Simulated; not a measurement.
# Run report: VH2, geometry relaxation

System: VH2 (Fm-3m, 3 atoms in the cell).
Method: DFT PBE, scalar-relativistic, plane waves, PAW, no spin polarisation.

The structure derives from an entry of the Crystallography Open Database. It belongs to a series of runs on one base structure; here: structure reported for this formula (Fm-3m, No. 225). Figures and captions count atoms from 1; the log counts them from 0 in places.

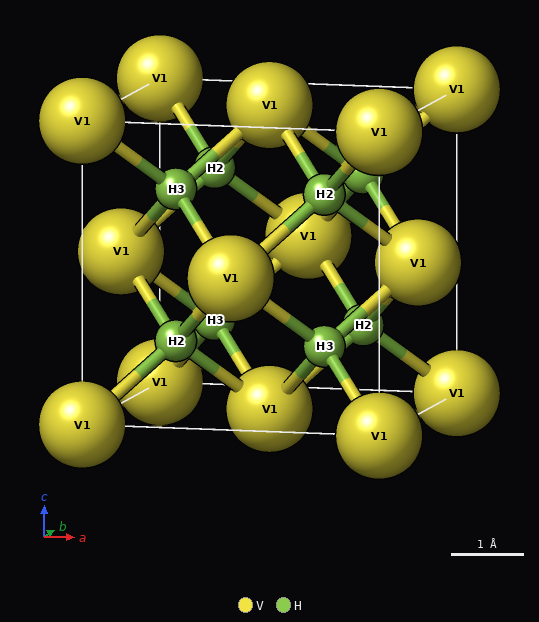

*The structure as given in the input (ball-and-stick view of the cell 4 times as large as that of the calculation, set on its symmetry axes, seen slightly off an axis; atoms are numbered from 1 in the order of the input).*

Near neighbours in the crystal (not all of them lie inside the picture): V has 8 H at 1.85 Å; H has 4 V at 1.85 Å.

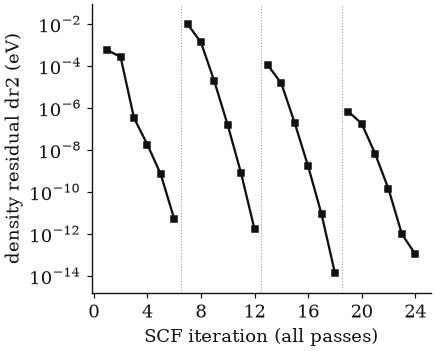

*Convergence of the self-consistent field: density residual dr2 against the SCF iteration. The dotted lines part the SCF passes of the relaxation: geometry steps, rejected trials and re-solves on a re-selected basis.*

The passes take 6, 6, 6 and 6 iterations.

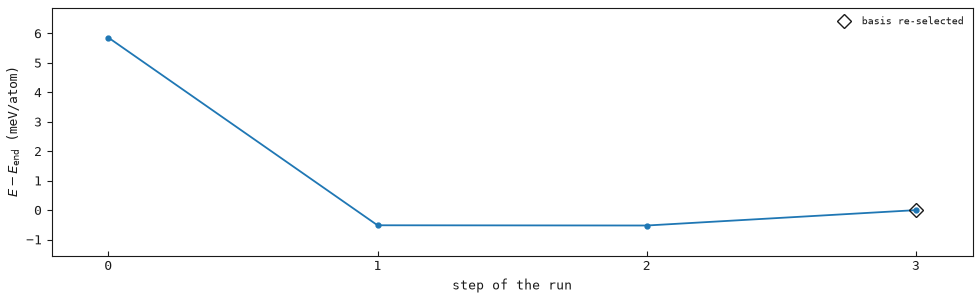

*Progress of the relaxation, step by step (the first geometry is step 0 here and step 1 in the log).*

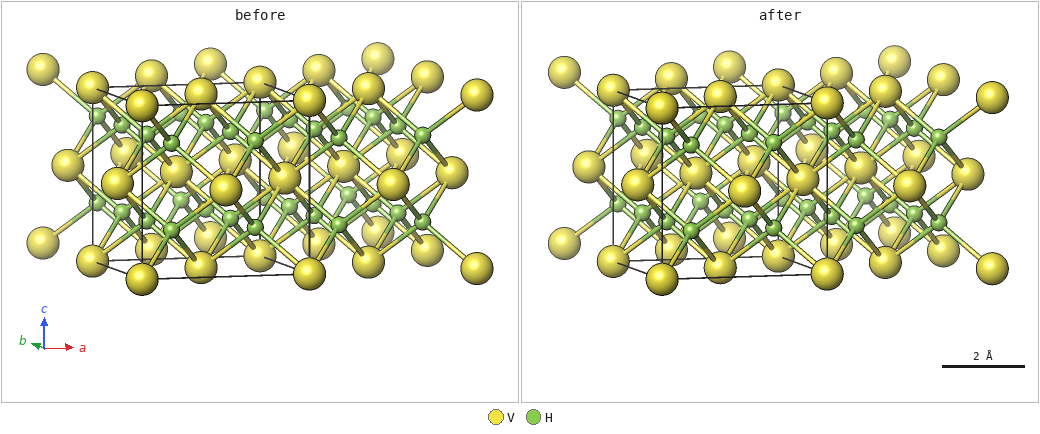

*Before (left) and after (right) the relaxation, at one scale (ball-and-stick view of the cell 4 times as large as that of the calculation, set on its symmetry axes, repeated 2 × 2 × 1, seen slightly off an axis).*

No atom moves by more than 0.005 Å relative to the cell. Cell: a = b = c 4.271 → 4.212 Å (−1.4 %). Volume −4.1 %. Among the contacts that change: V1–H2 1.849 → 1.824 Å. The space group stays Fm-3m (No. 225). After 2 geometry steps the energy has fallen by 6.4 meV per atom. All forces vanish by symmetry, so only the cell relaxes. The pressure goes from −6.77 to −0.07 GPa. A last SCF at the same geometry on a re-selected plane-wave basis shifts the energy by +0.5 meV per atom. (Atoms are counted from 1 in the order of the input.)

These pictures come from the run below.

Input file:
```yaml
crystal:
  lattice:
    - [0.0, 2.1355, 2.1355]
    - [2.1355, 0.0, 2.1355]
    - [2.1355, 2.1355, 0.0]
  atoms:
    - { symbol: V, position: [0.0, 0.0, 0.0] }
    - { symbol: H, position: [0.25, 0.25, 0.25] }
    - { symbol: H, position: [0.75, 0.75, 0.75] }
basis:
  ecutwfc: 420
kpoints:
  mp_grid: { grid: [8, 8, 8] }
hamiltonian:
  xc: pbe
scf:
  occupations: { method: gaussian, width: 0.1 }
  lower_state_search: "off"
output:
  forces: true
  stress: true
  eigenvalues: true
relax:
  adjacent_minimum: "off"
  f_tol: 0.04
  max_steps: 70
  cell: { stress_tol: 0.4 }
```

Launched with:
```bash
dft run input.yaml --threads 1 --pin off --max-ram 2560MiB --backend cpu --events-out ev --progress --plain --runs-dir out
```

Output:
```
Engine: dft, aarch64-unknown-linux-gnu
Pseudopotentials: kind: paw
Pseudopotential: V, paw, valence charge 13, recommended cutoff 420 eV (normal), V.paw
Pseudopotential: H, paw, valence charge 1, recommended cutoff 420 eV (normal), H.paw
Functional definition: PBE
  parameter kappa = 0.804
  parameter beta = 0.06672455060314922
  exchange = pbe_x(kappa = kappa, mu = beta*pi^2/3)
  correlation = pbe_c(beta = beta)
Crystal: 3 atoms, lattice volume = 19.477 Å³
Basis set: ecut = 420 eV, 339 PW (Γ), exchange–correlation on 48×48×48 points (8 copies of the dense FFT grid, shifted against one another)
Bands: 12, of which v1, the nominal top of the filled ones, is band 8 counted from 1 (7 counted from 0)
Symmetry: 48 space group operations
Space group: Fm-3m (ITA 225), of the structure as read, at distance tolerance 2.7e-5 Å
k-points: 29 of 512
Non-local potential: V, projectors of the file, l = 0: 3, l = 1: 2, l = 2: 3, l = 3: 1
Non-local potential: H, projectors of the file, l = 0: 2, l = 1: 1
PAW form: soft (Blöchl's): semilocal exchange-correlation on the pseudo side does not see the compensation charge
PAW one-centre angular grid: V, 590 points (default); XC on 64 Gauss nodes
PAW one-centre angular grid: H, 110 points (default); XC on 64 Gauss nodes
Initial density: superposition of atomic densities (neutral atoms: chi_scale 0, normalization atom), corrected by the library's trained network
Initial wavefunctions: pseudopotential atomic-orbital guess
Functional: x = pbe(κ = 0.804, μ = 0.2195149727645171), c = pbe(β = 0.06672455060314922)
SCF iter   1: F=—  HF=-2944.758576 eV  |F-HF|=—  |Δ(HF+E_count)|=         —  Δρ=1.95e-3  dr2=5.84e-4  ethr=1.77e-3  ⟨swp⟩=4.0  Hψ=1633  notcnv=0
preconditioner: auto → none  [metal: Δε(μ)=0.053 eV  Ē_g=7.797 eV  σ=0.100 eV  W_gap=0.29  n_scr=8 (ndim 8)  ℏωp=22.3 eV  f_vac=0.000  D(μ)=2.30/eV (n_scr^D=26)  sad-step TF]
SCF iter   2: F=—  HF=-2944.759184 eV  |F-HF|=—  |Δ(HF+E_count)|=   6.08e-4  Δρ=1.26e-3  dr2=2.72e-4  ethr=3.89e-6  ⟨swp⟩=1.0  Hψ=580  notcnv=0
SCF iter   3: F=—  HF=-2944.759364 eV  |F-HF|=—  |Δ(HF+E_count)|=   1.81e-4  Δρ=1.03e-4  dr2=3.42e-7  ethr=1.81e-6  ⟨swp⟩=2.1  Hψ=439  notcnv=0
SCF iter   4: F=—  HF=-2944.759367 eV  |F-HF|=—  |Δ(HF+E_count)|=   2.34e-6  Δρ=1.14e-5  dr2=1.82e-8  ethr=2.28e-9  ⟨swp⟩=2.7  Hψ=536  notcnv=0
iter 5 did not close the SCF: its close was put off for the readings that it lacked (scf_convergence_deferred on its scf_iter line)
SCF iter   5: F=-2944.759367 eV  HF=-2944.759367 eV  |F-HF|=2.89e-10  |Δ(HF+E_count)|=   4.49e-9  Δρ=2.38e-6  dr2=6.99e-10  ethr=1.21e-10  ⟨swp⟩=2.7  Hψ=559  notcnv=0
SCF iter   6: F=-2944.759367 eV  HF=-2944.759367 eV  |F-HF|=9.09e-13  |Δ(HF+E_count)|=  1.05e-10  Δρ=2.76e-7  dr2=5.32e-12  ethr=4.66e-12  ⟨swp⟩=1.4  Hψ=1104  notcnv=0
SCF 1 converged in 6 iterations: F = -2944.759367 eV  dr2 = 5.32e-12
  greatest PAW one-centre occupation: 1.000 electrons in one spin orbital (limit 2), on the V atom at site 0 (counted from 0), in its partial waves of l = 0
relax step   1: F+E_penalty+E_count = -2944.75936684 eV  Δ(F+E_penalty+E_count) = +0.000e0 eV  max|allowed force component| = 8.674e-19 eV/Å  Δτ_max = 0.0000 Å  P = -6.773 GPa  Ω = 19.477 Å³  (6 SCF iters, dr2 threshold 1.00e-7 eV, accepted)
Crystal: 3 atoms, lattice volume = 18.592 Å³
Initial density: handed on by an earlier stage of this run
Initial wavefunctions: those handed on with the density
iter 1 solved again at ethr=7.03e-5 eV; its pass at ethr=3.10e-3 eV (dr2=1.05e-2 eV) is discarded
SCF iter   1: F=—  HF=-2944.781447 eV  |F-HF|=—  |Δ(HF+E_count)|=         —  Δρ=7.71e-3  dr2=9.99e-3  ethr=7.03e-5  ⟨swp⟩=1.0  Hψ=2109  notcnv=0
preconditioner: auto → none  [metal: Δε(μ)=0.058 eV  Ē_g=8.170 eV  σ=0.100 eV  W_gap=0.32  n_scr=8 (ndim 8)  ℏωp=22.8 eV  f_vac=0.000  D(μ)=2.15/eV (n_scr^D=26)]
SCF iter   2: F=—  HF=-2944.778896 eV  |F-HF|=—  |Δ(HF+E_count)|=   2.55e-3  Δρ=2.94e-3  dr2=1.35e-3  ethr=6.66e-5  ⟨swp⟩=1.8  Hψ=384  notcnv=0
SCF iter   3: F=—  HF=-2944.778489 eV  |F-HF|=—  |Δ(HF+E_count)|=   4.08e-4  Δρ=3.50e-4  dr2=1.88e-5  ethr=9.01e-6  ⟨swp⟩=2.2  Hψ=429  notcnv=0
SCF iter   4: F=—  HF=-2944.778489 eV  |F-HF|=—  |Δ(HF+E_count)|=   6.40e-7  Δρ=5.39e-5  dr2=1.54e-7  ethr=1.25e-7  ⟨swp⟩=2.2  Hψ=474  notcnv=0
iter 5 did not close the SCF: its close was put off for the readings that it lacked (scf_convergence_deferred on its scf_iter line)
SCF iter   5: F=-2944.778489 eV  HF=-2944.778489 eV  |F-HF|=6.54e-10  |Δ(HF+E_count)|=   1.87e-7  Δρ=2.63e-6  dr2=7.72e-10  ethr=1.03e-9  ⟨swp⟩=2.1  Hψ=418  notcnv=0
SCF iter   6: F=-2944.778489 eV  HF=-2944.778489 eV  |F-HF|=9.09e-13  |Δ(HF+E_count)|=  9.64e-11  Δρ=1.83e-7  dr2=1.68e-12  ethr=5.14e-12  ⟨swp⟩=1.0  Hψ=999  notcnv=0
SCF 2 converged in 6 iterations: F = -2944.778489 eV  dr2 = 1.68e-12
relax step   2: F+E_penalty+E_count = -2944.77848945 eV  Δ(F+E_penalty+E_count) = -1.912e-2 eV  max|allowed force component| = 2.843e-18 eV/Å  Δτ_max = 0.0000 Å  P = +0.788 GPa  Ω = 18.592 Å³  energy of the carried Pulay correction = +1.760e-3 eV  (6 SCF iters, dr2 threshold 3.00e-7 eV, accepted)
Crystal: 3 atoms, lattice volume = 18.680 Å³
iter 1 solved again at ethr=6.75e-7 eV; its pass at ethr=3.10e-3 eV (dr2=1.01e-4 eV) is discarded
SCF iter   1: F=—  HF=-2944.778541 eV  |F-HF|=—  |Δ(HF+E_count)|=         —  Δρ=8.03e-4  dr2=1.09e-4  ethr=6.75e-7  ⟨swp⟩=1.0  Hψ=1812  notcnv=0
preconditioner: auto → none  [metal: Δε(μ)=0.055 eV  Ē_g=8.088 eV  σ=0.100 eV  W_gap=0.30  n_scr=8 (ndim 8)  ℏωp=22.7 eV  f_vac=0.000  D(μ)=2.19/eV (n_scr^D=26)]
SCF iter   2: F=—  HF=-2944.778517 eV  |F-HF|=—  |Δ(HF+E_count)|=   2.38e-5  Δρ=3.10e-4  dr2=1.51e-5  ethr=6.75e-7  ⟨swp⟩=1.9  Hψ=389  notcnv=0
iter 3 did not close the SCF: its close was put off for the readings that it lacked (scf_convergence_deferred on its scf_iter line)
SCF iter   3: F=-2944.778513 eV  HF=-2944.778513 eV  |F-HF|=1.38e-7  |Δ(HF+E_count)|=   4.52e-6  Δρ=3.53e-5  dr2=1.94e-7  ethr=1.01e-7  ⟨swp⟩=2.2  Hψ=429  notcnv=0
iter 4 did not close the SCF: its close was put off for the readings that it lacked (scf_convergence_deferred on its scf_iter line)
SCF iter   4: F=-2944.778513 eV  HF=-2944.778513 eV  |F-HF|=1.85e-9  |Δ(HF+E_count)|=   3.01e-8  Δρ=5.69e-6  dr2=1.71e-9  ethr=1.30e-9  ⟨swp⟩=2.2  Hψ=482  notcnv=0
iter 5 did not close the SCF: its close was put off for the readings that it lacked (scf_convergence_deferred on its scf_iter line)
SCF iter   5: F=-2944.778513 eV  HF=-2944.778513 eV  |F-HF|=8.19e-12  |Δ(HF+E_count)|=   1.81e-9  Δρ=3.05e-7  dr2=8.99e-12  ethr=1.14e-11  ⟨swp⟩=2.1  Hψ=424  notcnv=0
SCF iter   6: F=-2944.778513 eV  HF=-2944.778513 eV  |F-HF|=0.00e0  |Δ(HF+E_count)|=  2.27e-12  Δρ=1.77e-8  dr2=1.40e-14  ethr=1.00e-12  ⟨swp⟩=1.0  Hψ=812  notcnv=0
SCF 3 converged in 6 iterations: F = -2944.778513 eV  dr2 = 1.40e-14
relax step   3: F+E_penalty+E_count = -2944.77851271 eV  Δ(F+E_penalty+E_count) = -2.326e-5 eV  max|allowed force component| = 2.506e-18 eV/Å  Δτ_max = 0.0000 Å  P = -0.051 GPa  Ω = 18.680 Å³  energy of the carried Pulay correction = +1.580e-3 eV  (6 SCF iters, dr2 threshold 3.00e-7 eV, accepted)
Basis set: ecut = 420 eV, 339 PW (Γ), exchange–correlation on 40×40×40 points (8 copies of the dense FFT grid, shifted against one another)
Initial wavefunctions: pseudopotential atomic-orbital guess (no wavefunctions were taken with the density)
iter 1 solved again at ethr=3.97e-9 eV; its pass at ethr=3.10e-3 eV (dr2=5.95e-7 eV) is discarded
SCF iter   1: F=—  HF=-2944.776923 eV  |F-HF|=—  |Δ(HF+E_count)|=         —  Δρ=1.85e-4  dr2=6.85e-7  ethr=3.97e-9  ⟨swp⟩=2.7  Hψ=2612  notcnv=0
preconditioner: auto → none  [metal: Δε(μ)=0.056 eV  Ē_g=8.093 eV  σ=0.100 eV  W_gap=0.30  n_scr=8 (ndim 8)  ℏωp=22.7 eV  f_vac=0.000  D(μ)=2.19/eV (n_scr^D=26)]
SCF iter   2: F=—  HF=-2944.776945 eV  |F-HF|=—  |Δ(HF+E_count)|=   2.15e-5  Δρ=9.38e-5  dr2=1.82e-7  ethr=3.97e-9  ⟨swp⟩=2.5  Hψ=530  notcnv=0
SCF iter   3: F=—  HF=-2944.776946 eV  |F-HF|=—  |Δ(HF+E_count)|=   7.45e-7  Δρ=8.56e-6  dr2=6.79e-9  ethr=1.21e-9  ⟨swp⟩=2.4  Hψ=518  notcnv=0
iter 4 did not close the SCF: its close was put off for the readings that it lacked (scf_convergence_deferred on its scf_iter line)
SCF iter   4: F=-2944.776946 eV  HF=-2944.776946 eV  |F-HF|=2.33e-10  |Δ(HF+E_count)|=   1.92e-9  Δρ=1.76e-6  dr2=1.42e-10  ethr=4.53e-11  ⟨swp⟩=2.7  Hψ=561  notcnv=0
iter 5 did not close the SCF: its close was put off for the readings that it lacked (scf_convergence_deferred on its scf_iter line)
SCF iter   5: F=-2944.776946 eV  HF=-2944.776946 eV  |F-HF|=9.09e-13  |Δ(HF+E_count)|=  2.56e-10  Δρ=1.19e-7  dr2=9.93e-13  ethr=1.00e-12  ⟨swp⟩=2.1  Hψ=429  notcnv=0
SCF iter   6: F=-2944.776946 eV  HF=-2944.776946 eV  |F-HF|=4.55e-13  |Δ(HF+E_count)|=  9.09e-13  Δρ=3.60e-8  dr2=1.11e-13  ethr=1.00e-12  ⟨swp⟩=1.0  Hψ=812  notcnv=0
SCF 4 converged in 6 iterations: F = -2944.776946 eV  dr2 = 1.11e-13
relax step   4: F+E_penalty+E_count = -2944.77694557 eV  Δ(F+E_penalty+E_count) = +1.567e-3 eV  max|allowed force component| = 3.710e-18 eV/Å  Δτ_max = 0.0000 Å  P = -0.070 GPa  Ω = 18.680 Å³  stress off target by 6.99e-2 GPa  SCF on the basis re-selected at this cell (its energy is not comparable with the rows above)  (6 SCF iters)
basis re-selected at this cell: Δ(F+E_penalty+E_count) = +1.567e-3 eV, ΔP = -0.019 GPa vs the last step (what re-selecting the basis moved, of the pressure what is left beyond the Pulay correction that the steps carried, after the strain that the cell walked since its last selection, with what the two solves' SCF thresholds leave and, on support functions, any second-order correction that the steps lacked; it is no measure of the basis error at this ecutwfc). The dense FFT grid was sized anew with the basis: this SCF ran on 20×20×20 points, the steps before it on 24×24×24, so part of this shift can come from that change (see relax.cell in the input reference). This SCF's stress stands 6.99e-2 GPa from its target on what of the cell is left free (relax.cell.stress_tol is 4.00e-1 GPa) and its largest allowed force component is 3.71e-18 eV/Å (relax.f_tol is 4.00e-2 eV/Å): within both
SCF converged after 6 iterations
Free energy (F): -2944.776946 eV
Harris-Foulkes:  -2944.776946 eV  (|F-HF|=4.55e-13)
Internal energy: -2944.766015 eV  (E = F + TS)
E sigma→0 (E₀):  -2944.771480 eV
Entropy (-TS):   -0.010931 eV (-3.644 meV/atom)
Fermi energy:    13.740371 eV
--- Per-component energies (eV) ---
  E_band       = -184.175521
  E_kinetic    = 366.839406
  E_local      = -1061.347139  (includes V_loc(G=0)·N_el)
  E_nonlocal   = -42.687660
  E_hartree    = 471.797506
  E_xc         = -149.837748
  E_vxc        = -190.604819  (∫ρ·V_xc dr)
  E_paw        = -1114.336591  (= ΣΔE_a)
  E_vpaw       = -199.967752  (= ΣTr[D̂ρ^β])
  E_aug_tail   = -0.002575  (compensation charges beyond the density's cutoff)
  E_ewald      = -1415.191213
  E_smearing   = -0.010931  (= −TS)
  E_closure    = 0.000000  (closes the sum)
  Σ components = -2944.776946   (vs F -2944.776946, Δ=0.00e0)
--- Forces (eV/Å), atoms counted from 1 ---
  atom   1  V     -0.00000000    -0.00000000     0.00000000
  atom   2  H      0.00000000    -0.00000000    -0.00000000
  atom   3  H     -0.00000000     0.00000000     0.00000000
  max |Σ_I F_I| component: 1.16e-18 eV/Å
--- Stress (GPa, compression-positive) ---
       -0.069917      -0.000000      -0.000000
       -0.000000      -0.069917      -0.000000
       -0.000000      -0.000000      -0.069917
  P = ⅓ Tr σ = -0.0699 GPa (-0.699 kbar)
--- Band table (eV; the first three rows and the last of 29) ---
  k-point 0: bands = ["-50.8213", "-24.4999", "-24.4999", "-24.4999", "2.1277", "12.7340", "12.7340", "12.7340", "14.4865", "14.4865", "14.8196", "29.6973"]
  k-point 1: bands = ["-50.8131", "-24.5569", "-24.5070", "-24.5070", "2.5423", "11.2360", "12.8815", "12.8815", "14.4125", "14.4125", "16.5313", "26.9088"]
  k-point 2: bands = ["-50.7932", "-24.6925", "-24.5243", "-24.5243", "3.6572", "9.5315", "13.0572", "13.0572", "14.4888", "14.4888", "18.4332", "23.8690"]
  k-point 28: bands = ["-50.7463", "-24.7497", "-24.7497", "-24.6313", "7.5279", "7.5279", "10.9989", "14.0592", "15.3866", "17.2427", "17.2427", "20.2372"]
--- Relaxed structure (3 steps of the walk, 3 accepted, 1 SCFs on fresh bases) ---
  F+E_penalty+E_count = -2944.77694557 eV   max|allowed force component| = 3.710e-18 eV/Å   (the final SCF, on the basis selected at the relaxed cell)
  cell:  # Å, volume = 18.6802 Å³
    - [4.0762976263164716e-34, 2.1059600846574584, 2.1059600846574584]
    - [2.1059600846574584, 8.662132455922504e-34, 2.1059600846574584]
    - [2.1059600846574584, 2.1059600846574584, -5.6049092361851485e-34]
  atoms:
    - { symbol: V, position: [9.855424881243601e-34, -1.0682328995456632e-33, -4.845070958438026e-34] }
    - { symbol: H, position: [0.25, 0.25, 0.25] }
    - { symbol: H, position: [0.7499999999999999, 0.7499999999999999, 0.7499999999999999] }
```

Trajectory as extended XYZ (Å, eV, eV/Å), 4 frames, from step=1 to step=4:
```
3
Lattice="0.0000 2.1355 2.1355 2.1355 0.0000 2.1355 2.1355 2.1355 0.0000" Properties=species:S:1:pos:R:3:forces:R:3 step=1 energy=-2944.75937 pressure_GPa=-6.77
V     0.0000    0.0000    0.0000    0.0000   0.0000   0.0000
H     1.0677    1.0677    1.0677    0.0000   0.0000   0.0000
H     3.2033    3.2033    3.2033    0.0000   0.0000   0.0000
3
Lattice="0.0000 2.1026 2.1026 2.1026 0.0000 2.1026 2.1026 2.1026 0.0000" Properties=species:S:1:pos:R:3:forces:R:3 step=2 energy=-2944.77849 pressure_GPa=0.79
V     0.0000    0.0000    0.0000    0.0000   0.0000   0.0000
H     1.0513    1.0513    1.0513    0.0000   0.0000   0.0000
H     3.1539    3.1539    3.1539    0.0000   0.0000   0.0000
3
Lattice="0.0000 2.1060 2.1060 2.1060 0.0000 2.1060 2.1060 2.1060 0.0000" Properties=species:S:1:pos:R:3:forces:R:3 step=3 energy=-2944.77851 pressure_GPa=-0.05
V     0.0000    0.0000    0.0000    0.0000   0.0000   0.0000
H     1.0530    1.0530    1.0530    0.0000   0.0000   0.0000
H     3.1589    3.1589    3.1589    0.0000   0.0000   0.0000
3
Lattice="0.0000 2.1060 2.1060 2.1060 0.0000 2.1060 2.1060 2.1060 0.0000" Properties=species:S:1:pos:R:3:forces:R:3 step=4 energy=-2944.77695 pressure_GPa=-0.07
V     0.0000    0.0000    0.0000    0.0000   0.0000   0.0000
H     1.0530    1.0530    1.0530    0.0000   0.0000   0.0000
H     3.1589    3.1589    3.1589    0.0000   0.0000   0.0000
```

Summary:

| quantity | value |
| --- | --- |
| outcome | converged |
| space group (tolerance 0.01 Å) | Fm-3m (225) |
| electrons treated | 15 |
| free energy | −2944.7769 eV |
| Fermi energy | 13.740 eV |
| gap on the k-point mesh | none (metallic) |
| pressure | −0.07 GPa |
| final volume | 18.68 Å³ |
| largest force (length of the vector) at the end | under 0.001 eV/Å |
| final cell | a = 2.978 Å, b = 2.978 Å, c = 2.978 Å, α = 60.00°, β = 60.00°, γ = 60.00° |
| hardware | 1 thread of Arm Neoverse V1, 24 GiB of memory available, shared host |
| wall time | 3.2 s |
| peak memory | 0.27 GiB |

Remarks:

The run has no spin polarisation, so a magnetic state may lie lower.
